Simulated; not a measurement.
# Structure of LaAg

LaAg (space group Pmma, No. 51); a = 4.939 Å, b = 3.759 Å and c = 5.496 Å. This is the relaxed structure, by PBEsol.

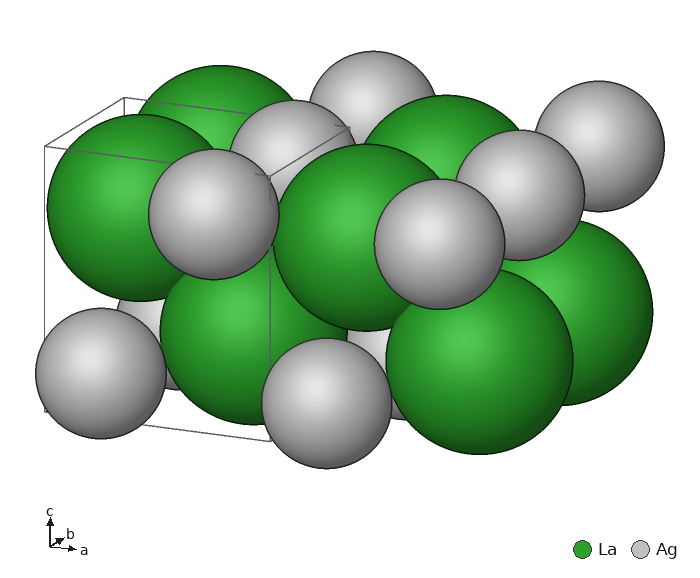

Balls are drawn so that nearest neighbours touch.

Around each La lie two La, 3.34 Å away. Around each Ag lie eight La and two Ag, eight at 3.11–3.19 Å and two at 3.48 Å.

With 2 formula units in a cell of 102.0 Å³ the density is 8.03 g/cm³.

Run time: 3.2 min on 4 threads of Arm Neoverse V2, shared host (cell relaxation, PBEsol, LaAg, 4 atoms, k-mesh 12×8×8, cutoff 420 eV).
